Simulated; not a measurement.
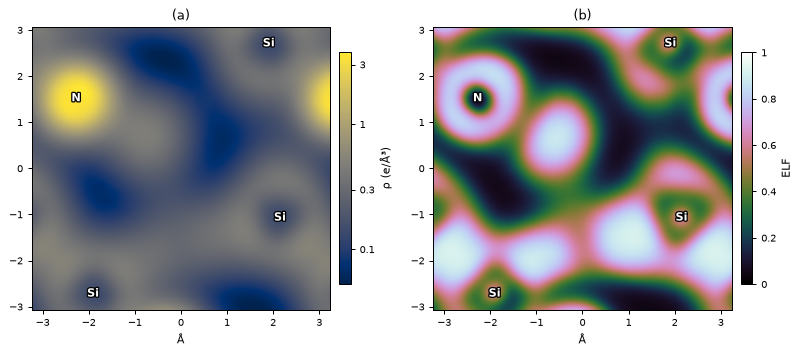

*Si8N (distorted or defective cell). (a) valence pseudo-density; (b) electron localisation function on the (100) plane of the calculation cell.*

A point of a scan over the structure, not its minimum; not relaxed (largest force 1.6 eV/Å); computed pressure about 4 GPa in this cell; computed without spin polarisation; PAW files of the earlier set (soft_1).

The calculation used an electronic-structure code, DFT PBE, scalar-relativistic, plane waves, PAW.

### Interpret the plot.

The section cuts through Si and N sites.
Atoms just off the plane (Si, 0.9 Å away) can leave unmarked features too.
Between the atoms the lowest density in this plane is 0.05 e/Å³.

Timing: the PBE single point behind this (9 atoms in its input) took 16 s on 4 threads of Arm Neoverse V1, with a peak memory of 0.64 GiB. The host was shared with other jobs. The program was a development build.
